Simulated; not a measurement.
## Geometry relaxation, with input and output: W13S25 (charge +2) (part 1 of 3)

The run: geometry relaxation of W13S25 (defect cell, 38 atoms in the cell, total charge +2). Method and program: DFT PBE, scalar-relativistic, plane waves, PAW, no spin polarisation.

The structure derives from a Materials Project entry. It belongs to a series of runs on one base structure; here: S vacancy (site a), charge +2, atoms relaxed at the host's cell. Figures and captions count atoms from 1; the log counts them from 0 in places.

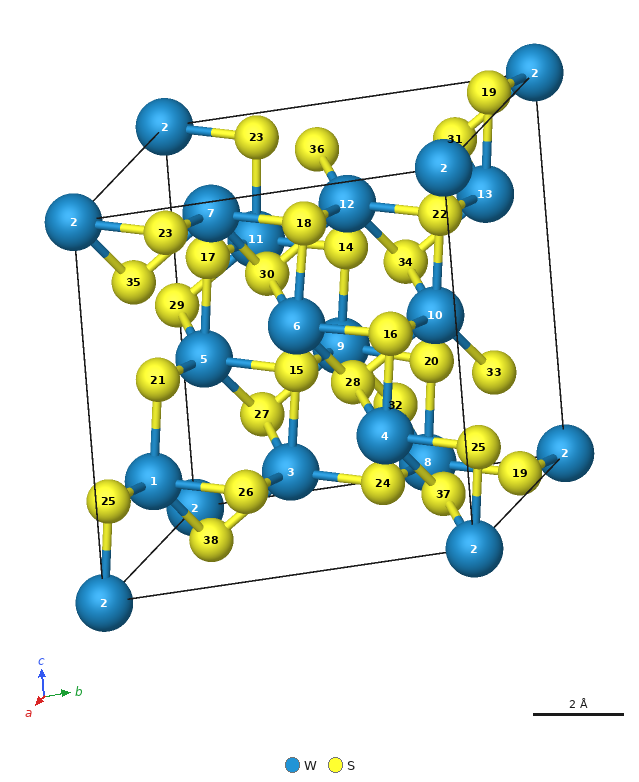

**Figure 1.** The input geometry (ball-and-stick view of the cell of the calculation, seen slightly off an axis; atoms are numbered from 1 in the order of the input). An atom can appear more than once, as a periodic image. Near neighbours in the periodic cell (some may lie outside the picture): W has 6 S at 2.40 to 2.45 Å; W has 5 S at 2.39 to 2.43 Å; S has 3 W at 2.39 to 2.45 Å.

## The input
```yaml
crystal:
  lattice:
    - [-4.781620989, -4.601116942, 7.4744493696]
    - [6.375494652, -1.8404467768, 7.4744493696]
    - [-1.593873663, 6.4415637188, 7.4744493696]
  atoms:
    - { symbol: W, position: [0.6918302135, 0.0770156853, 0.2305326189] }
    - { symbol: W, position: [-0.0009218201, 0.0003453089, -0.0009383729] }
    - { symbol: W, position: [0.4603062265, 0.3843241069, 0.1538870148] }
    - { symbol: W, position: [0.9246902805, 0.7672247186, 0.3104532441] }
    - { symbol: W, position: [0.3819665665, 0.1570024692, 0.4634686632] }
    - { symbol: W, position: [0.8557234137, 0.5359687704, 0.6148718046] }
    - { symbol: W, position: [0.7717390165, 0.3098710056, 0.9208198084] }
    - { symbol: W, position: [0.2290983626, 0.6910960926, 0.0767404883] }
    - { symbol: W, position: [0.1484149617, 0.4635998753, 0.3951063759] }
    - { symbol: W, position: [0.6151167738, 0.8455037706, 0.5378810353] }
    - { symbol: W, position: [0.0758045584, 0.2410844032, 0.6883469165] }
    - { symbol: W, position: [0.5381835105, 0.614263682, 0.8445290413] }
    - { symbol: W, position: [0.3058181525, 0.9233175571, 0.7678276229] }
    - { symbol: S, position: [0.1004128657, 0.4855792034, 0.6391226662] }
    - { symbol: S, position: [0.4023969823, 0.4065418963, 0.4034893465] }
    - { symbol: S, position: [0.8647779933, 0.7875253892, 0.5600350211] }
    - { symbol: S, position: [0.3243845442, 0.1736133677, 0.7138839402] }
    - { symbol: S, position: [0.7885073109, 0.5602816141, 0.8631031527] }
    - { symbol: S, position: [0.2481664464, 0.9401540058, 0.0175939211] }
    - { symbol: S, position: [0.1751738015, 0.7097098364, 0.32698158] }
    - { symbol: S, position: [0.6331695343, 0.0951456782, 0.4802570273] }
    - { symbol: S, position: [0.5549477347, 0.8640701108, 0.7869092321] }
    - { symbol: S, position: [0.0213449103, 0.2498935225, 0.9411551313] }
    - { symbol: S, position: [0.4788650737, 0.6333892322, 0.0936427314] }
    - { symbol: S, position: [0.9415351772, 0.0183973545, 0.2487159919] }
    - { symbol: S, position: [0.7099380583, 0.3267411818, 0.1719814237] }
    - { symbol: S, position: [0.2562481219, 0.2670360967, 0.2707072121] }
    - { symbol: S, position: [0.7319403341, 0.6414959548, 0.4205428328] }
    - { symbol: S, position: [0.1803173796, 0.0431351223, 0.569888812] }
    - { symbol: S, position: [0.6579101865, 0.4162747008, 0.7191502407] }
    - { symbol: S, position: [0.1074221268, 0.8018164928, 0.8789356271] }
    - { symbol: S, position: [0.031173722, 0.5656249343, 0.1965785446] }
    - { symbol: S, position: [0.4924116591, 0.9576981766, 0.3409174093] }
    - { symbol: S, position: [0.416587122, 0.7254487421, 0.6461825828] }
    - { symbol: S, position: [0.8818027438, 0.1171832709, 0.7949823153] }
    - { symbol: S, position: [0.3403181119, 0.4926772143, 0.9552661898] }
    - { symbol: S, position: [0.8020743697, 0.8776485198, 0.111121909] }
    - { symbol: S, position: [0.572416409, 0.1873682424, 0.0311611083] }
  host:
    lattice:
      - [1.593873663, 0.9202233884, 7.4744493696]
      - [-1.593873663, 0.9202233884, 7.4744493696]
      - [0.0, -1.8404467768, 7.4744493696]
    atoms:
      - { symbol: W, position: [0.0006774491, 0.0006774491, 0.0006774491] }
      - { symbol: S, position: [0.4040742703, 0.4040742703, 0.4040742703] }
      - { symbol: S, position: [0.2639482806, 0.2639482806, 0.2639482806] }
total_charge: 2
basis:
  ecutwfc: 420
  xc_grid: 2
kpoints:
  mp_grid: { grid: [2, 2, 2], shift: [0.5, 0.5, 0.5] }
hamiltonian:
  xc: pbe
scf:
  occupations: { method: gaussian, width: 0.01 }
output:
  forces: true
  stress: false
  eigenvalues: true
  charged_corrections:
    defect_position: [0.95625597, 0.34087136, 0.49471751]
    epsilon: [[11.5894, 0.0, 0.0], [0.0, 11.5894, 0.0], [0.0, 0.0, 3.2073]]
  write_density: true
  write_potential: true
  elf: true
  volumetric_format: npy
relax:
  adjacent_minimum: "off"
  f_tol: 0.025
  max_steps: 45
```

Hardware: 4 threads of Intel Xeon (Sapphire Rapids), 192 GiB of memory available, shared host.

Launched with:
```bash
dft run input.yaml --threads 4 --pin off --max-ram 10240MiB --backend cpu --events-out ev --progress --plain --runs-dir out
```

## Output
```
Engine: dft, x86_64-unknown-linux-gnu
Pseudopotentials: kind: paw
Pseudopotential: W, paw, valence charge 14, recommended cutoff 420 eV (normal), W.paw
Pseudopotential: S, paw, valence charge 6, recommended cutoff 420 eV (normal), S.paw
Functional definition: PBE
  parameter kappa = 0.804
  parameter beta = 0.06672455060314922
  exchange = pbe_x(kappa = kappa, mu = beta*pi^2/3)
  correlation = pbe_c(beta = beta)
Crystal: 38 atoms, lattice volume = 855.108 Å³
Basis set: ecut = 420 eV, 16705 PW (Γ), exchange–correlation on 144×144×144 points (8 copies of the dense FFT grid, shifted against one another)
Bands: 203, of which v1, the nominal top of the filled ones, is band 165 counted from 1 (164 counted from 0)
Symmetry: 1 space group operations
Space group: P1 (ITA 1), of the structure as read, at distance tolerance 9.5e-5 Å
k-points: 4 of 8 (time reversal used)
Non-local potential: W, projectors of the file, l = 0: 3, l = 1: 2, l = 2: 2, l = 3: 1
Non-local potential: S, projectors of the file, l = 0: 2, l = 1: 2, l = 2: 2
PAW form: soft (Blöchl's): semilocal exchange-correlation on the pseudo side does not see the compensation charge
PAW one-centre angular grid: W, 590 points (default); XC on 64 Gauss nodes
PAW one-centre angular grid: S, 110 points (default); XC on 64 Gauss nodes
Initial density: superposition of atomic densities (neutral atoms scaled as one to the charged cell's electrons: chi_scale 0, normalization atom), corrected by the library's trained network
Initial wavefunctions: pseudopotential atomic-orbital guess
Functional: x = pbe(κ = 0.804, μ = 0.2195149727645171), c = pbe(β = 0.06672455060314922)
SCF iter   1: F=—  HF=-157600.972469 eV  |F-HF|=—  |Δ(HF+E_count)|=         —  Δρ=2.00e-2  dr2=1.28e1  ethr=1.77e-3  ⟨swp⟩=7.0  Hψ=3413  notcnv=0  defer=58
preconditioner: auto → Resta (q_TF=auto, 2.328 Å⁻¹)  ε∞=6.9  [insulator: Δε(μ)=0.114 eV  Ē_g=7.887 eV  σ=0.010 eV  W_gap=1.00  n_scr=172 (ndim 8)  ℏωp=19.1 eV  f_vac=0.200  D(μ)=0.00/eV (n_scr^D=0)  ε∞_Penn≈6.9]
SCF iter   2: F=—  HF=-157599.117368 eV  |F-HF|=—  |Δ(HF+E_count)|=    1.86e0  Δρ=7.21e-3  dr2=7.20e-1  ethr=1.77e-3  ⟨swp⟩=3.0  Hψ=1248  notcnv=0  defer=125
SCF iter   3: F=—  HF=-157598.997323 eV  |F-HF|=—  |Δ(HF+E_count)|=   1.20e-1  Δρ=2.95e-3  dr2=2.53e-1  ethr=2.18e-4  ⟨swp⟩=2.2  Hψ=1077  notcnv=0  defer=125
SCF iter   4: F=—  HF=-157598.967488 eV  |F-HF|=—  |Δ(HF+E_count)|=   2.98e-2  Δρ=2.35e-3  dr2=2.26e-1  ethr=7.68e-5  ⟨swp⟩=3.2  Hψ=1079  notcnv=0  defer=125
SCF iter   5: F=—  HF=-157598.941718 eV  |F-HF|=—  |Δ(HF+E_count)|=   2.58e-2  Δρ=6.52e-4  dr2=1.55e-2  ethr=6.84e-5  ⟨swp⟩=3.2  Hψ=952  notcnv=0  defer=125
SCF iter   6: F=—  HF=-157598.941974 eV  |F-HF|=—  |Δ(HF+E_count)|=   2.56e-4  Δρ=5.36e-4  dr2=9.66e-3  ethr=4.71e-6  ⟨swp⟩=2.0  Hψ=1235  notcnv=0  defer=128
SCF iter   7: F=—  HF=-157598.941368 eV  |F-HF|=—  |Δ(HF+E_count)|=   6.07e-4  Δρ=2.25e-4  dr2=8.80e-4  ethr=2.93e-6  ⟨swp⟩=2.0  Hψ=993  notcnv=0  defer=128
SCF iter   8: F=—  HF=-157598.941783 eV  |F-HF|=—  |Δ(HF+E_count)|=   4.16e-4  Δρ=1.14e-4  dr2=3.26e-4  ethr=2.67e-7  ⟨swp⟩=2.0  Hψ=1063  notcnv=0  defer=128
SCF iter   9: F=—  HF=-157598.941898 eV  |F-HF|=—  |Δ(HF+E_count)|=   1.15e-4  Δρ=9.73e-5  dr2=3.20e-4  ethr=9.88e-8  ⟨swp⟩=2.0  Hψ=1038  notcnv=0  defer=128
SCF iter  10: F=—  HF=-157598.941891 eV  |F-HF|=—  |Δ(HF+E_count)|=   6.84e-6  Δρ=3.33e-5  dr2=3.15e-5  ethr=9.70e-8  ⟨swp⟩=1.8  Hψ=772  notcnv=0  defer=128
SCF iter  11: F=-157598.941898 eV  HF=-157598.941899 eV  |F-HF|=4.24e-7  |Δ(HF+E_count)|=   7.90e-6  Δρ=1.07e-5  dr2=2.77e-6  ethr=4.73e-9  ⟨swp⟩=21.0  Hψ=8278  notcnv=0
SCF 1 converged in 11 iterations: F = -157598.941898 eV  dr2 = 2.77e-6
  greatest PAW one-centre occupation: 1.000 electrons in one spin orbital (limit 2), on the W atom at site 5 (counted from 0), in its partial waves of l = 0
relax step   1: F+E_penalty+E_count = -157598.94189844 eV  Δ(F+E_penalty+E_count) = +0.000e0 eV  max|allowed force component| = 5.206e-1 eV/Å  Δτ_max = 0.0000 Å  (11 SCF iters, dr2 threshold 1.56e-5 eV, accepted)
Initial density: handed on by an earlier stage of this run
Initial wavefunctions: those handed on with the density
iter 1 solved again at ethr=2.58e-5 eV; its pass at ethr=3.10e-3 eV (dr2=8.51e-2 eV) is discarded
SCF iter   1: F=—  HF=-157598.962711 eV  |F-HF|=—  |Δ(HF+E_count)|=         —  Δρ=2.47e-3  dr2=8.14e-2  ethr=2.58e-5  ⟨swp⟩=2.0  Hψ=2206  notcnv=0  defer=131
preconditioner: auto → Resta (q_TF=auto, 2.328 Å⁻¹)  ε∞=6.6  [insulator: Δε(μ)=0.169 eV  Ē_g=8.092 eV  σ=0.010 eV  W_gap=1.00  n_scr=172 (ndim 8)  ℏωp=19.1 eV  f_vac=0.204  D(μ)=0.00/eV (n_scr^D=0)  ε∞_Penn≈6.6]
SCF iter   2: F=—  HF=-157598.952540 eV  |F-HF|=—  |Δ(HF+E_count)|=   1.02e-2  Δρ=1.32e-3  dr2=1.83e-2  ethr=2.47e-5  ⟨swp⟩=3.0  Hψ=1012  notcnv=0  defer=131
SCF iter   3: F=—  HF=-157598.950630 eV  |F-HF|=—  |Δ(HF+E_count)|=   1.91e-3  Δρ=7.32e-4  dr2=9.22e-3  ethr=5.56e-6  ⟨swp⟩=3.0  Hψ=1074  notcnv=0  defer=131
SCF iter   4: F=—  HF=-157598.950742 eV  |F-HF|=—  |Δ(HF+E_count)|=   1.12e-4  Δρ=2.14e-4  dr2=8.88e-4  ethr=2.79e-6  ⟨swp⟩=2.2  Hψ=1112  notcnv=0  defer=131
SCF iter   5: F=—  HF=-157598.950690 eV  |F-HF|=—  |Δ(HF+E_count)|=   5.23e-5  Δρ=1.05e-4  dr2=1.91e-4  ethr=2.69e-7  ⟨swp⟩=2.0  Hψ=990  notcnv=0  defer=131
SCF iter   6: F=—  HF=-157598.950683 eV  |F-HF|=—  |Δ(HF+E_count)|=   6.94e-6  Δρ=3.88e-5  dr2=2.60e-5  ethr=5.78e-8  ⟨swp⟩=2.0  Hψ=959  notcnv=0  defer=131
SCF iter   7: F=-157598.950680 eV  HF=-157598.950684 eV  |F-HF|=4.48e-6  |Δ(HF+E_count)|=   1.35e-6  Δρ=1.96e-5  dr2=9.78e-6  ethr=5.13e-9  ⟨swp⟩=19.2  Hψ=8627  notcnv=0
SCF 2 converged in 7 iterations: F = -157598.950680 eV  dr2 = 9.78e-6
  Residual-converged pass: ⟨swp⟩=1.0  Hψ=828  notcnv=0  max |occ|·‖R‖ = 7.1e-9 eV (tolerance 1.0e-8 eV)  dr2=9.78e-6  dr2_onsite=1.22e-7  max |Δocc| = 2.9e-38
  greatest PAW one-centre occupation: 1.000 electrons in one spin orbital (limit 2), on the W atom at site 10 (counted from 0), in its partial waves of l = 0
relax step   2: F+E_penalty+E_count = -157598.95067976 eV  Δ(F+E_penalty+E_count) = -8.781e-3 eV  max|allowed force component| = 2.907e-1 eV/Å  Δτ_max = 0.0458 Å  (7 SCF iters, dr2 threshold 1.69e-5 eV, accepted)
SCF iter   1: F=—  HF=-157598.970787 eV  |F-HF|=—  |Δ(HF+E_count)|=         —  Δρ=1.27e-3  dr2=2.34e-2  ethr=7.94e-5  ⟨swp⟩=3.0  Hψ=1673  notcnv=0  defer=131
preconditioner: auto → Resta (q_TF=auto, 2.328 Å⁻¹)  ε∞=6.6  [insulator: Δε(μ)=0.139 eV  Ē_g=8.085 eV  σ=0.010 eV  W_gap=1.00  n_scr=172 (ndim 8)  ℏωp=19.1 eV  f_vac=0.203  D(μ)=0.00/eV (n_scr^D=0)  ε∞_Penn≈6.6]
SCF iter   2: F=—  HF=-157598.968501 eV  |F-HF|=—  |Δ(HF+E_count)|=   2.29e-3  Δρ=7.04e-4  dr2=5.43e-3  ethr=7.08e-6  ⟨swp⟩=2.2  Hψ=1078  notcnv=0  defer=131
SCF iter   3: F=—  HF=-157598.967972 eV  |F-HF|=—  |Δ(HF+E_count)|=   5.29e-4  Δρ=3.87e-4  dr2=1.57e-3  ethr=1.65e-6  ⟨swp⟩=2.0  Hψ=1032  notcnv=0  defer=131
SCF iter   4: F=—  HF=-157598.968839 eV  |F-HF|=—  |Δ(HF+E_count)|=   8.68e-4  Δρ=1.46e-4  dr2=3.06e-4  ethr=4.76e-7  ⟨swp⟩=2.0  Hψ=887  notcnv=0  defer=131
SCF iter   5: F=—  HF=-157598.968822 eV  |F-HF|=—  |Δ(HF+E_count)|=   1.79e-5  Δρ=4.92e-5  dr2=3.44e-5  ethr=9.28e-8  ⟨swp⟩=2.0  Hψ=998  notcnv=0  defer=131
SCF iter   6: F=—  HF=-157598.968822 eV  |F-HF|=—  |Δ(HF+E_count)|=   5.70e-7  Δρ=2.00e-5  dr2=7.50e-6  ethr=1.04e-8  ⟨swp⟩=2.2  Hψ=1012  notcnv=0  defer=131
SCF iter   7: F=-157598.968822 eV  HF=-157598.968822 eV  |F-HF|=4.30e-7  |Δ(HF+E_count)|=   9.22e-8  Δρ=8.87e-6  dr2=1.66e-6  ethr=1.60e-9  ⟨swp⟩=18.2  Hψ=7628  notcnv=0
SCF 3 converged in 7 iterations: F = -157598.968822 eV  dr2 = 1.66e-6
relax step   3: F+E_penalty+E_count = -157598.96882186 eV  Δ(F+E_penalty+E_count) = -1.814e-2 eV  max|allowed force component| = 2.882e-2 eV/Å  Δτ_max = 0.0242 Å  (7 SCF iters, dr2 threshold 5.28e-6 eV, accepted)
SCF iter   1: F=—  HF=-157598.968075 eV  |F-HF|=—  |Δ(HF+E_count)|=         —  Δρ=1.27e-4  dr2=1.46e-4  ethr=8.74e-7  ⟨swp⟩=2.2  Hψ=1431  notcnv=0  defer=131
preconditioner: auto → Resta (q_TF=auto, 2.328 Å⁻¹)  ε∞=6.6  [insulator: Δε(μ)=0.146 eV  Ē_g=8.082 eV  σ=0.010 eV  W_gap=1.00  n_scr=172 (ndim 8)  ℏωp=19.1 eV  f_vac=0.203  D(μ)=0.00/eV (n_scr^D=0)  ε∞_Penn≈6.6]
SCF iter   2: F=—  HF=-157598.968044 eV  |F-HF|=—  |Δ(HF+E_count)|=   3.11e-5  Δρ=6.87e-5  dr2=3.77e-5  ethr=4.43e-8  ⟨swp⟩=2.0  Hψ=1191  notcnv=0  defer=131
SCF iter   3: F=—  HF=-157598.969052 eV  |F-HF|=—  |Δ(HF+E_count)|=   1.01e-3  Δρ=3.68e-5  dr2=2.29e-5  ethr=1.14e-8  ⟨swp⟩=2.0  Hψ=1054  notcnv=0  defer=131
SCF iter   4: F=—  HF=-157598.969050 eV  |F-HF|=—  |Δ(HF+E_count)|=   1.77e-6  Δρ=1.09e-5  dr2=2.80e-6  ethr=6.94e-9  ⟨swp⟩=2.0  Hψ=952  notcnv=0  defer=131
SCF iter   5: F=—  HF=-157598.969050 eV  |F-HF|=—  |Δ(HF+E_count)|=   1.28e-7  Δρ=5.23e-6  dr2=6.19e-7  ethr=8.47e-10  ⟨swp⟩=2.0  Hψ=986  notcnv=0  defer=131
SCF iter   6: F=-157598.969050 eV  HF=-157598.969050 eV  |F-HF|=2.66e-8  |Δ(HF+E_count)|=   1.22e-8  Δρ=2.01e-6  dr2=9.11e-8  ethr=3.03e-11  ⟨swp⟩=12.2  Hψ=6666  notcnv=0
SCF 4 converged in 6 iterations: F = -157598.969050 eV  dr2 = 9.11e-8
relax step   4: F+E_penalty+E_count = -157598.96904964 eV  Δ(F+E_penalty+E_count) = -2.278e-4 eV  max|allowed force component| = 1.099e-2 eV/Å  Δτ_max = 0.0022 Å  (6 SCF iters, accepted)
```

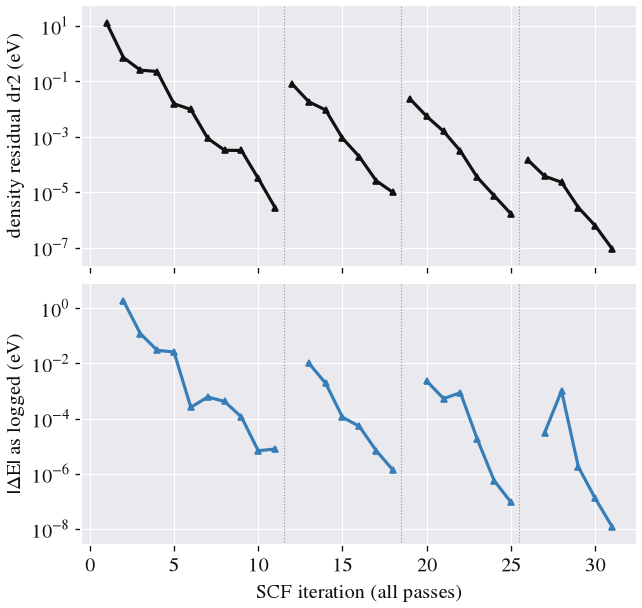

**Figure 2.** Convergence of the self-consistent field: density residual dr2 and size of the energy change against the SCF iteration. The dotted lines part the SCF passes of the relaxation: geometry steps, rejected trials and re-solves on a re-selected basis. The passes take 11, 7, 7 and 6 iterations.

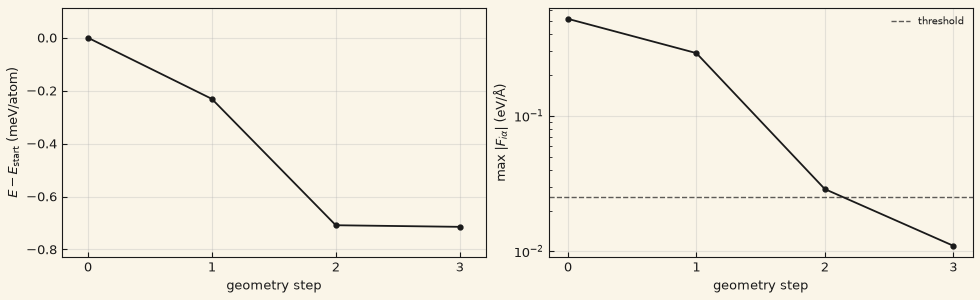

**Figure 3.** Progress of the relaxation, step by step (the first geometry is step 0 here and step 1 in the log).

Run time: the PBE relaxation behind this (38 atoms in its input) took 2.2 min of wall time on 4 threads of Intel Xeon Platinum 8488C (Sapphire Rapids). The machine was shared, so the time is rough. The program was a development build.
